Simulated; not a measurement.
## Geometry relaxation, with input and output: PbBrF (part 1 of 2)

- system: PbBrF (P4/nmm, 6 atoms in the cell)
- method: DFT PBEsol, scalar-relativistic, plane waves, PAW, no spin polarisation

The structure was made by swapping elements on the sites of another compound; it need not be a known phase. It belongs to a series of runs on one base structure; here: Bi -> Pb, O -> F on all its sites, cell and atoms relaxed. Figures and captions count atoms from 1; the log counts them from 0 in places.

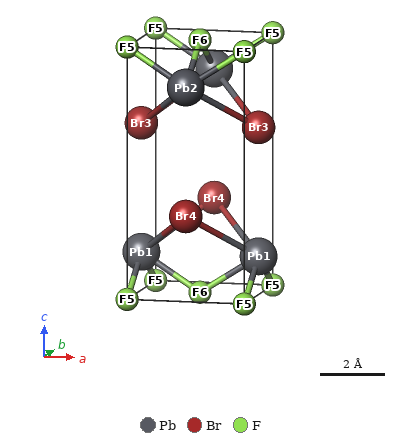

Fig. 1: The input geometry (ball-and-stick view of the cell of the calculation, seen slightly off an axis; atoms are numbered from 1 in the order of the input). An atom can appear more than once, as a periodic image.

Input
```yaml
crystal:
  lattice:
    - [3.8218169459, 0.0, 0.0]
    - [0.0, 3.8218169459, 0.0]
    - [0.0, 0.0, 8.1050714402]
  atoms:
    - { symbol: Pb, position: [0.0, 0.5, 0.1513392058] }
    - { symbol: Pb, position: [0.5, 0.0, 0.8486607942] }
    - { symbol: Br, position: [0.0, 0.5, 0.662262865] }
    - { symbol: Br, position: [0.5, 0.0, 0.337737135] }
    - { symbol: F, position: [0.0, 0.0, 0.0] }
    - { symbol: F, position: [0.5, 0.5, 0.0] }
basis:
  ecutwfc: 420
kpoints:
  mp_grid: { grid: [6, 6, 4] }
hamiltonian:
  xc: pbesol
scf:
  occupations: { method: gaussian, width: 0.1 }
output:
  forces: true
  stress: true
  eigenvalues: true
relax:
  adjacent_minimum: "off"
  f_tol: 0.05
  max_steps: 60
  cell: { stress_tol: 0.5 }
```

Command:
```bash
dft run input.yaml --threads 1 --pin off --max-ram 2560MiB --backend cpu --events-out ev --progress --plain --runs-dir out
```

What the program printed
```
Engine: dft, aarch64-unknown-linux-gnu
Pseudopotentials: kind: paw
Pseudopotential: Pb, paw, valence charge 14, recommended cutoff 420 eV (normal), Pb.paw
Pseudopotential: Br, paw, valence charge 7, recommended cutoff 420 eV (normal), Br.paw
Pseudopotential: F, paw, valence charge 7, recommended cutoff 420 eV (normal), F.paw
Functional definition: PBEsol
  exchange = pbesol_x
  correlation = pbesol_c
Crystal: 6 atoms, lattice volume = 118.385 Å³
Basis set: ecut = 420 eV, 2323 PW (Γ), exchange–correlation on 54×54×120 points (8 copies of the dense FFT grid, shifted against one another)
Bands: 34, of which v1, the nominal top of the filled ones, is band 28 counted from 1 (27 counted from 0)
Symmetry: 16 space group operations
Space group: P4/nmm (ITA 129), of the structure as read, at distance tolerance 4.9e-5 Å
k-points: 30 of 144
Non-local potential: Pb, projectors of the file, l = 0: 2, l = 1: 2, l = 2: 2, l = 3: 2
Non-local potential: Br, projectors of the file, l = 0: 2, l = 1: 2, l = 2: 2
Non-local potential: F, projectors of the file, l = 0: 2, l = 1: 2, l = 2: 1
PAW form: soft (Blöchl's): semilocal exchange-correlation on the pseudo side does not see the compensation charge
PAW frozen core: Pb, regenerated for the run's functional, and the local potential with it (the file was generated under x = pbe(κ = 0.804, μ = 0.2195149727645171), c = pbe(β = 0.06672455060314922))
PAW frozen core: Br, regenerated for the run's functional, and the local potential with it (the file was generated under x = pbe(κ = 0.804, μ = 0.2195149727645171), c = pbe(β = 0.06672455060314922))
PAW frozen core: F, regenerated for the run's functional, and the local potential with it (the file was generated under x = pbe(κ = 0.804, μ = 0.2195149727645171), c = pbe(β = 0.06672455060314922))
PAW one-centre angular grid: Pb, 590 points (default); XC on 64 Gauss nodes
PAW one-centre angular grid: Br, 110 points (default); XC on 64 Gauss nodes
PAW one-centre angular grid: F, 110 points (default); XC on 64 Gauss nodes
Initial density: superposition of atomic densities (neutral atoms: chi_scale 0, normalization atom), corrected by the library's trained network
Initial wavefunctions: pseudopotential atomic-orbital guess
Functional: x = pbesol(κ = 0.804, μ = 0.12345679012345678), c = pbesol(β = 0.046)
SCF iter   1: F=—  HF=-30586.159019 eV  |F-HF|=—  |Δ(HF+E_count)|=         —  Δρ=9.13e-3  dr2=6.66e-2  ethr=1.77e-3  ⟨swp⟩=7.4  Hψ=4719  notcnv=0
preconditioner: auto → Resta (q_TF=auto, 2.408 Å⁻¹)  ε∞=3.6  [insulator: Δε(μ)=2.216 eV  Ē_g=15.766 eV  σ=0.100 eV  W_gap=1.00  n_scr=30 (ndim 8)  ℏωp=25.5 eV  f_vac=0.004  D(μ)=0.00/eV (n_scr^D=0)  ε∞_Penn≈3.6]
SCF iter   2: F=—  HF=-30586.143367 eV  |F-HF|=—  |Δ(HF+E_count)|=   1.57e-2  Δρ=2.51e-3  dr2=8.88e-3  ethr=1.19e-4  ⟨swp⟩=2.5  Hψ=2239  notcnv=0  defer=47
SCF iter   3: F=—  HF=-30586.141963 eV  |F-HF|=—  |Δ(HF+E_count)|=   1.40e-3  Δρ=1.13e-3  dr2=1.31e-3  ethr=1.59e-5  ⟨swp⟩=2.8  Hψ=1546  notcnv=0  defer=47
SCF iter   4: F=—  HF=-30586.141967 eV  |F-HF|=—  |Δ(HF+E_count)|=   4.02e-6  Δρ=5.24e-4  dr2=3.64e-4  ethr=2.33e-6  ⟨swp⟩=2.7  Hψ=1813  notcnv=0  defer=47
SCF iter   5: F=—  HF=-30586.141990 eV  |F-HF|=—  |Δ(HF+E_count)|=   2.34e-5  Δρ=1.39e-4  dr2=2.35e-5  ethr=6.50e-7  ⟨swp⟩=3.0  Hψ=1815  notcnv=0  defer=47
SCF iter   6: F=—  HF=-30586.141973 eV  |F-HF|=—  |Δ(HF+E_count)|=   1.70e-5  Δρ=2.66e-5  dr2=8.11e-7  ethr=4.19e-8  ⟨swp⟩=3.0  Hψ=1855  notcnv=0  defer=47
SCF iter   7: F=-30586.141973 eV  HF=-30586.141973 eV  |F-HF|=4.06e-9  |Δ(HF+E_count)|=   3.77e-7  Δρ=5.02e-6  dr2=3.25e-8  ethr=1.79e-10  ⟨swp⟩=11.0  Hψ=5493  notcnv=0
SCF 1 converged in 7 iterations: F = -30586.141973 eV  dr2 = 3.25e-8
  greatest PAW one-centre occupation: 0.984 electrons in one spin orbital (limit 2), on the Pb atom at site 1 (counted from 0), in its partial waves of l = 2
relax step   1: F+E_penalty+E_count = -30586.14197336 eV  Δ(F+E_penalty+E_count) = +0.000e0 eV  max|allowed force component| = 4.354e0 eV/Å  Δτ_max = 0.0000 Å  P = +18.432 GPa  Ω = 118.385 Å³  (7 SCF iters, dr2 threshold 1.00e-7 eV, accepted)
Crystal: 6 atoms, lattice volume = 129.015 Å³
Basis set: ecut = 420 eV, 2547 PW (Γ), exchange–correlation on 54×54×120 points (8 copies of the dense FFT grid, shifted against one another)
Initial density: handed on by an earlier stage of this run
Initial wavefunctions: those handed on with the density
iter 1 solved again at ethr=4.37e-4 eV; its pass at ethr=3.10e-3 eV (dr2=2.45e-1 eV) is discarded
SCF iter   1: F=—  HF=-30587.860925 eV  |F-HF|=—  |Δ(HF+E_count)|=         —  Δρ=1.21e-2  dr2=2.43e-1  ethr=4.37e-4  ⟨swp⟩=1.4  Hψ=5748  notcnv=0
preconditioner: auto → Resta (q_TF=auto, 2.374 Å⁻¹)  ε∞=3.7  [insulator: Δε(μ)=2.425 eV  Ē_g=14.975 eV  σ=0.100 eV  W_gap=1.00  n_scr=30 (ndim 8)  ℏωp=24.5 eV  f_vac=0.008  D(μ)=0.00/eV (n_scr^D=0)  ε∞_Penn≈3.7]
SCF iter   2: F=—  HF=-30587.806156 eV  |F-HF|=—  |Δ(HF+E_count)|=   5.48e-2  Δρ=8.48e-3  dr2=7.02e-2  ethr=4.34e-4  ⟨swp⟩=2.1  Hψ=1486  notcnv=0
SCF iter   3: F=—  HF=-30587.796514 eV  |F-HF|=—  |Δ(HF+E_count)|=   9.64e-3  Δρ=5.27e-3  dr2=3.67e-2  ethr=1.25e-4  ⟨swp⟩=2.0  Hψ=2210  notcnv=0  defer=54
SCF iter   4: F=—  HF=-30587.789084 eV  |F-HF|=—  |Δ(HF+E_count)|=   7.43e-3  Δρ=8.05e-4  dr2=7.36e-4  ethr=6.55e-5  ⟨swp⟩=2.0  Hψ=1344  notcnv=0  defer=54
SCF iter   5: F=—  HF=-30587.789348 eV  |F-HF|=—  |Δ(HF+E_count)|=   2.64e-4  Δρ=2.08e-4  dr2=3.87e-5  ethr=1.31e-6  ⟨swp⟩=3.1  Hψ=2032  notcnv=0  defer=30
SCF iter   6: F=—  HF=-30587.789344 eV  |F-HF|=—  |Δ(HF+E_count)|=   4.46e-6  Δρ=3.90e-5  dr2=3.25e-6  ethr=6.91e-8  ⟨swp⟩=2.3  Hψ=1519  notcnv=0  defer=30
SCF iter   7: F=-30587.789345 eV  HF=-30587.789345 eV  |F-HF|=7.45e-8  |Δ(HF+E_count)|=   1.63e-6  Δρ=1.34e-5  dr2=2.05e-7  ethr=1.07e-9  ⟨swp⟩=10.0  Hψ=5159  notcnv=0
SCF 2 converged in 7 iterations: F = -30587.789345 eV  dr2 = 2.05e-7
  greatest PAW one-centre occupation: 0.983 electrons in one spin orbital (limit 2), on the Pb atom at site 1 (counted from 0), in its partial waves of l = 2
relax step   2: F+E_penalty+E_count = -30587.78934537 eV  Δ(F+E_penalty+E_count) = -1.647e0 eV  max|allowed force component| = 8.075e-1 eV/Å  Δτ_max = 0.1921 Å  P = +4.203 GPa  Ω = 129.015 Å³  energy of the carried Pulay correction = -1.426e-2 eV  (7 SCF iters, dr2 threshold 6.00e-7 eV, accepted)
Crystal: 6 atoms, lattice volume = 133.476 Å³
Basis set: ecut = 420 eV, 2611 PW (Γ), exchange–correlation on 54×54×120 points (8 copies of the dense FFT grid, shifted against one another)
iter 1 solved again at ethr=4.51e-5 eV; its pass at ethr=3.10e-3 eV (dr2=2.52e-2 eV) is discarded
SCF iter   1: F=—  HF=-30587.907394 eV  |F-HF|=—  |Δ(HF+E_count)|=         —  Δρ=3.11e-3  dr2=2.51e-2  ethr=4.51e-5  ⟨swp⟩=1.9  Hψ=5418  notcnv=0
preconditioner: auto → Resta (q_TF=auto, 2.361 Å⁻¹)  ε∞=3.7  [insulator: Δε(μ)=2.520 eV  Ē_g=14.689 eV  σ=0.100 eV  W_gap=1.00  n_scr=38 (ndim 8)  ℏωp=24.1 eV  f_vac=0.006  D(μ)=0.00/eV (n_scr^D=0)  ε∞_Penn≈3.7]
SCF iter   2: F=—  HF=-30587.901151 eV  |F-HF|=—  |Δ(HF+E_count)|=   6.24e-3  Δρ=2.39e-3  dr2=5.94e-3  ethr=4.49e-5  ⟨swp⟩=2.1  Hψ=1286  notcnv=0
SCF iter   3: F=—  HF=-30587.899663 eV  |F-HF|=—  |Δ(HF+E_count)|=   1.49e-3  Δρ=8.89e-4  dr2=2.05e-3  ethr=1.06e-5  ⟨swp⟩=2.0  Hψ=1694  notcnv=0
SCF iter   4: F=—  HF=-30587.899130 eV  |F-HF|=—  |Δ(HF+E_count)|=   5.33e-4  Δρ=1.94e-4  dr2=4.35e-5  ethr=3.67e-6  ⟨swp⟩=2.3  Hψ=1364  notcnv=0
SCF iter   5: F=—  HF=-30587.899126 eV  |F-HF|=—  |Δ(HF+E_count)|=   4.57e-6  Δρ=5.77e-5  dr2=3.80e-6  ethr=7.77e-8  ⟨swp⟩=2.9  Hψ=2013  notcnv=0
SCF iter   6: F=-30587.899129 eV  HF=-30587.899129 eV  |F-HF|=2.58e-8  |Δ(HF+E_count)|=   3.29e-6  Δρ=1.25e-5  dr2=2.65e-7  ethr=1.07e-9  ⟨swp⟩=7.1  Hψ=4961  notcnv=0
SCF 3 converged in 6 iterations: F = -30587.899129 eV  dr2 = 2.65e-7
  greatest PAW one-centre occupation: 0.982 electrons in one spin orbital (limit 2), on the Pb atom at site 1 (counted from 0), in its partial waves of l = 2
relax step   3: F+E_penalty+E_count = -30587.89912921 eV  Δ(F+E_penalty+E_count) = -1.098e-1 eV  max|allowed force component| = 3.386e-1 eV/Å  Δτ_max = 0.0347 Å  P = +0.723 GPa  Ω = 133.476 Å³  energy of the carried Pulay correction = -1.989e-2 eV  (6 SCF iters, dr2 threshold 6.00e-7 eV, accepted)
Crystal: 6 atoms, lattice volume = 133.612 Å³
Basis set: ecut = 420 eV, 2619 PW (Γ), exchange–correlation on 54×54×120 points (8 copies of the dense FFT grid, shifted against one another)
iter 1 solved again at ethr=1.58e-5 eV; its pass at ethr=3.10e-3 eV (dr2=8.85e-3 eV) is discarded
SCF iter   1: F=—  HF=-30587.925757 eV  |F-HF|=—  |Δ(HF+E_count)|=         —  Δρ=2.45e-3  dr2=8.77e-3  ethr=1.58e-5  ⟨swp⟩=2.0  Hψ=5493  notcnv=0
preconditioner: auto → Resta (q_TF=auto, 2.360 Å⁻¹)  ε∞=3.7  [insulator: Δε(μ)=2.528 eV  Ē_g=14.601 eV  σ=0.100 eV  W_gap=1.00  n_scr=38 (ndim 8)  ℏωp=24.0 eV  f_vac=0.005  D(μ)=0.00/eV (n_scr^D=0)  ε∞_Penn≈3.7]
SCF iter   2: F=—  HF=-30587.923828 eV  |F-HF|=—  |Δ(HF+E_count)|=   1.93e-3  Δρ=1.14e-3  dr2=1.37e-3  ethr=1.57e-5  ⟨swp⟩=2.4  Hψ=1779  notcnv=0
SCF iter   3: F=—  HF=-30587.923524 eV  |F-HF|=—  |Δ(HF+E_count)|=   3.05e-4  Δρ=3.94e-4  dr2=1.81e-4  ethr=2.45e-6  ⟨swp⟩=2.1  Hψ=1777  notcnv=0
SCF iter   4: F=—  HF=-30587.923487 eV  |F-HF|=—  |Δ(HF+E_count)|=   3.62e-5  Δρ=2.36e-4  dr2=5.70e-5  ethr=3.23e-7  ⟨swp⟩=2.0  Hψ=1785  notcnv=0
SCF iter   5: F=—  HF=-30587.923477 eV  |F-HF|=—  |Δ(HF+E_count)|=   1.06e-5  Δρ=5.88e-5  dr2=3.69e-6  ethr=1.02e-7  ⟨swp⟩=2.0  Hψ=1775  notcnv=0
SCF iter   6: F=-30587.923477 eV  HF=-30587.923477 eV  |F-HF|=1.79e-7  |Δ(HF+E_count)|=   4.92e-7  Δρ=1.28e-5  dr2=1.90e-7  ethr=1.07e-9  ⟨swp⟩=6.9  Hψ=4681  notcnv=0
SCF 4 converged in 6 iterations: F = -30587.923477 eV  dr2 = 1.90e-7
relax step   4: F+E_penalty+E_count = -30587.92347742 eV  Δ(F+E_penalty+E_count) = -2.435e-2 eV  max|allowed force component| = 6.048e-2 eV/Å  Δτ_max = 0.0375 Å  P = -0.088 GPa  Ω = 133.612 Å³  energy of the carried Pulay correction = -2.006e-2 eV  (6 SCF iters, dr2 threshold 6.00e-7 eV, accepted)
Crystal: 6 atoms, lattice volume = 132.345 Å³
Basis set: ecut = 420 eV, 2595 PW (Γ), exchange–correlation on 54×54×120 points (8 copies of the dense FFT grid, shifted against one another)
iter 1 solved again at ethr=4.61e-5 eV; its pass at ethr=3.10e-3 eV (dr2=2.58e-2 eV) is discarded
SCF iter   1: F=—  HF=-30587.946106 eV  |F-HF|=—  |Δ(HF+E_count)|=         —  Δρ=3.05e-3  dr2=2.59e-2  ethr=4.61e-5  ⟨swp⟩=1.6  Hψ=5833  notcnv=0
preconditioner: auto → Resta (q_TF=auto, 2.364 Å⁻¹)  ε∞=3.8  [insulator: Δε(μ)=2.504 eV  Ē_g=14.556 eV  σ=0.100 eV  W_gap=1.00  n_scr=38 (ndim 8)  ℏωp=24.2 eV  f_vac=0.002  D(μ)=0.00/eV (n_scr^D=0)  ε∞_Penn≈3.8]
SCF iter   2: F=—  HF=-30587.941376 eV  |F-HF|=—  |Δ(HF+E_count)|=   4.73e-3  Δρ=1.30e-3  dr2=3.41e-3  ethr=4.61e-5  ⟨swp⟩=2.3  Hψ=1389  notcnv=0
SCF iter   3: F=—  HF=-30587.940884 eV  |F-HF|=—  |Δ(HF+E_count)|=   4.91e-4  Δρ=3.07e-4  dr2=1.04e-4  ethr=6.09e-6  ⟨swp⟩=2.1  Hψ=1408  notcnv=0
SCF iter   4: F=—  HF=-30587.940870 eV  |F-HF|=—  |Δ(HF+E_count)|=   1.48e-5  Δρ=5.63e-5  dr2=6.21e-6  ethr=1.86e-7  ⟨swp⟩=2.1  Hψ=1659  notcnv=0
SCF iter   5: F=—  HF=-30587.940870 eV  |F-HF|=—  |Δ(HF+E_count)|=   4.95e-8  Δρ=1.83e-5  dr2=9.49e-7  ethr=1.11e-8  ⟨swp⟩=2.0  Hψ=1800  notcnv=0
SCF iter   6: F=-30587.940869 eV  HF=-30587.940869 eV  |F-HF|=1.24e-8  |Δ(HF+E_count)|=   1.25e-7  Δρ=3.80e-6  dr2=2.74e-8  ethr=1.07e-9  ⟨swp⟩=7.0  Hψ=4760  notcnv=0
SCF 5 converged in 6 iterations: F = -30587.940869 eV  dr2 = 2.74e-8
relax step   5: F+E_penalty+E_count = -30587.94086942 eV  Δ(F+E_penalty+E_count) = -1.739e-2 eV  max|allowed force component| = 2.433e-2 eV/Å  Δτ_max = 0.0366 Å  P = -0.476 GPa  Ω = 132.345 Å³  energy of the carried Pulay correction = -1.848e-2 eV  (6 SCF iters, dr2 threshold 6.00e-7 eV, accepted)
Crystal: 6 atoms, lattice volume = 130.225 Å³
Basis set: ecut = 420 eV, 2531 PW (Γ), exchange–correlation on 54×54×120 points (8 copies of the dense FFT grid, shifted against one another)
iter 1 solved again at ethr=3.90e-5 eV; its pass at ethr=3.10e-3 eV (dr2=2.18e-2 eV) is discarded
SCF iter   1: F=—  HF=-30587.956528 eV  |F-HF|=—  |Δ(HF+E_count)|=         —  Δρ=2.58e-3  dr2=2.18e-2  ethr=3.90e-5  ⟨swp⟩=1.9  Hψ=5694  notcnv=0
preconditioner: auto → Resta (q_TF=auto, 2.370 Å⁻¹)  ε∞=3.8  [insulator: Δε(μ)=2.483 eV  Ē_g=14.582 eV  σ=0.100 eV  W_gap=1.00  n_scr=36 (ndim 8)  ℏωp=24.4 eV  f_vac=0.001  D(μ)=0.00/eV (n_scr^D=0)  ε∞_Penn≈3.8]
SCF iter   2: F=—  HF=-30587.952526 eV  |F-HF|=—  |Δ(HF+E_count)|=   4.00e-3  Δρ=1.27e-3  dr2=1.57e-3  ethr=3.90e-5  ⟨swp⟩=2.8  Hψ=1729  notcnv=0
SCF iter   3: F=—  HF=-30587.952193 eV  |F-HF|=—  |Δ(HF+E_count)|=   3.33e-4  Δρ=5.18e-4  dr2=3.78e-4  ethr=2.81e-6  ⟨swp⟩=2.0  Hψ=1834  notcnv=0
SCF iter   4: F=—  HF=-30587.952122 eV  |F-HF|=—  |Δ(HF+E_count)|=   7.10e-5  Δρ=1.79e-4  dr2=3.73e-5  ethr=6.75e-7  ⟨swp⟩=2.2  Hψ=1424  notcnv=0
SCF iter   5: F=—  HF=-30587.952119 eV  |F-HF|=—  |Δ(HF+E_count)|=   2.62e-6  Δρ=3.24e-5  dr2=1.30e-6  ethr=6.65e-8  ⟨swp⟩=2.8  Hψ=1930  notcnv=0
SCF iter   6: F=-30587.952120 eV  HF=-30587.952120 eV  |F-HF|=2.01e-8  |Δ(HF+E_count)|=   5.97e-7  Δρ=6.37e-6  dr2=5.70e-8  ethr=1.07e-9  ⟨swp⟩=7.0  Hψ=4921  notcnv=0
SCF 6 converged in 6 iterations: F = -30587.952120 eV  dr2 = 5.70e-8
relax step   6: F+E_penalty+E_count = -30587.95211989 eV  Δ(F+E_penalty+E_count) = -1.125e-2 eV  max|allowed force component| = 2.798e-2 eV/Å  Δτ_max = 0.0248 Å  P = -0.098 GPa  Ω = 130.225 Å³  energy of the carried Pulay correction = -1.581e-2 eV  (6 SCF iters, dr2 threshold 6.00e-7 eV, accepted)
Crystal: 6 atoms, lattice volume = 128.699 Å³
Basis set: ecut = 420 eV, 2497 PW (Γ), exchange–correlation on 54×54×120 points (8 copies of the dense FFT grid, shifted against one another)
iter 1 solved again at ethr=3.14e-5 eV; its pass at ethr=3.10e-3 eV (dr2=1.76e-2 eV) is discarded
SCF iter   1: F=—  HF=-30587.958239 eV  |F-HF|=—  |Δ(HF+E_count)|=         —  Δρ=2.28e-3  dr2=1.75e-2  ethr=3.14e-5  ⟨swp⟩=1.8  Hψ=5837  notcnv=0
preconditioner: auto → Resta (q_TF=auto, 2.375 Å⁻¹)  ε∞=3.8  [insulator: Δε(μ)=2.501 eV  Ē_g=14.592 eV  σ=0.100 eV  W_gap=1.00  n_scr=36 (ndim 8)  ℏωp=24.5 eV  f_vac=0.000  D(μ)=0.00/eV (n_scr^D=0)  ε∞_Penn≈3.8]
SCF iter   2: F=—  HF=-30587.954988 eV  |F-HF|=—  |Δ(HF+E_count)|=   3.25e-3  Δρ=1.13e-3  dr2=1.86e-3  ethr=3.13e-5  ⟨swp⟩=2.1  Hψ=1244  notcnv=0
SCF iter   3: F=—  HF=-30587.954694 eV  |F-HF|=—  |Δ(HF+E_count)|=   2.93e-4  Δρ=5.27e-4  dr2=3.42e-4  ethr=3.31e-6  ⟨swp⟩=2.1  Hψ=1564  notcnv=0
SCF iter   4: F=—  HF=-30587.954638 eV  |F-HF|=—  |Δ(HF+E_count)|=   5.61e-5  Δρ=1.78e-4  dr2=4.06e-5  ethr=6.11e-7  ⟨swp⟩=2.1  Hψ=1372  notcnv=0
SCF iter   5: F=—  HF=-30587.954637 eV  |F-HF|=—  |Δ(HF+E_count)|=   7.26e-7  Δρ=4.33e-5  dr2=2.01e-6  ethr=7.25e-8  ⟨swp⟩=2.4  Hψ=1878  notcnv=0
SCF iter   6: F=—  HF=-30587.954636 eV  |F-HF|=—  |Δ(HF+E_count)|=   1.47e-6  Δρ=1.52e-5  dr2=3.39e-7  ethr=3.58e-9  ⟨swp⟩=2.1  Hψ=1788  notcnv=0
SCF iter   7: F=—  HF=-30587.954636 eV  |F-HF|=—  |Δ(HF+E_count)|=   1.12e-8  Δρ=3.60e-6  dr2=1.97e-8  ethr=6.05e-10  ⟨swp⟩=2.8  Hψ=1974  notcnv=0
SCF iter   8: F=-30587.954636 eV  HF=-30587.954636 eV  |F-HF|=9.09e-11  |Δ(HF+E_count)|=   3.39e-9  Δρ=4.72e-7  dr2=3.92e-10  ethr=1.07e-11  ⟨swp⟩=5.2  Hψ=4125  notcnv=0
SCF 7 converged in 8 iterations: F = -30587.954636 eV  dr2 = 3.92e-10
relax step   7: F+E_penalty+E_count = -30587.95463588 eV  Δ(F+E_penalty+E_count) = -2.516e-3 eV  max|allowed force component| = 3.504e-2 eV/Å  Δτ_max = 0.0354 Å  P = +0.015 GPa  Ω = 128.699 Å³  energy of the carried Pulay correction = -1.385e-2 eV  (8 SCF iters, accepted)
Basis set: ecut = 420 eV, 2497 PW (Γ), exchange–correlation on 60×60×108 points (8 copies of the dense FFT grid, shifted against one another)
Initial wavefunctions: pseudopotential atomic-orbital guess (no wavefunctions were taken with the density)
iter 1 solved again at ethr=7.91e-7 eV; its pass at ethr=3.10e-3 eV (dr2=4.43e-4 eV) is discarded
SCF iter   1: F=—  HF=-30588.004683 eV  |F-HF|=—  |Δ(HF+E_count)|=         —  Δρ=1.35e-3  dr2=3.85e-4  ethr=7.91e-7  ⟨swp⟩=3.8  Hψ=7181  notcnv=0
preconditioner: auto → Resta (q_TF=auto, 2.375 Å⁻¹)  ε∞=3.8  [insulator: Δε(μ)=2.483 eV  Ē_g=14.602 eV  σ=0.100 eV  W_gap=1.00  n_scr=36 (ndim 8)  ℏωp=24.5 eV  f_vac=0.000  D(μ)=0.00/eV (n_scr^D=0)  ε∞_Penn≈3.8]
SCF iter   2: F=—  HF=-30588.005130 eV  |F-HF|=—  |Δ(HF+E_count)|=   4.47e-4  Δρ=5.84e-4  dr2=1.27e-4  ethr=6.87e-7  ⟨swp⟩=2.0  Hψ=1800  notcnv=0
SCF iter   3: F=—  HF=-30588.005261 eV  |F-HF|=—  |Δ(HF+E_count)|=   1.31e-4  Δρ=3.06e-4  dr2=1.57e-5  ethr=2.27e-7  ⟨swp⟩=2.0  Hψ=1245  notcnv=0
SCF iter   4: F=—  HF=-30588.005210 eV  |F-HF|=—  |Δ(HF+E_count)|=   5.05e-5  Δρ=1.26e-5  dr2=5.02e-8  ethr=2.80e-8  ⟨swp⟩=2.0  Hψ=1746  notcnv=0
SCF iter   5: F=—  HF=-30588.005212 eV  |F-HF|=—  |Δ(HF+E_count)|=   1.91e-6  Δρ=4.06e-6  dr2=1.17e-8  ethr=1.07e-11  ⟨swp⟩=7.0  Hψ=4822  notcnv=0
SCF iter   6: F=-30588.005212 eV  HF=-30588.005212 eV  |F-HF|=8.00e-11  |Δ(HF+E_count)|=   1.13e-8  Δρ=7.19e-7  dr2=4.89e-10  ethr=1.07e-11  ⟨swp⟩=4.2  Hψ=3318  notcnv=0
SCF 8 converged in 6 iterations: F = -30588.005212 eV  dr2 = 4.89e-10
```

Timing: the PBEsol cell relaxation behind this (6 atoms in its input) took 1.7 min of wall time on one thread of Arm Neoverse V1, with a peak memory of 0.43 GiB. The host was shared, so the time is rough. The program was a development build.
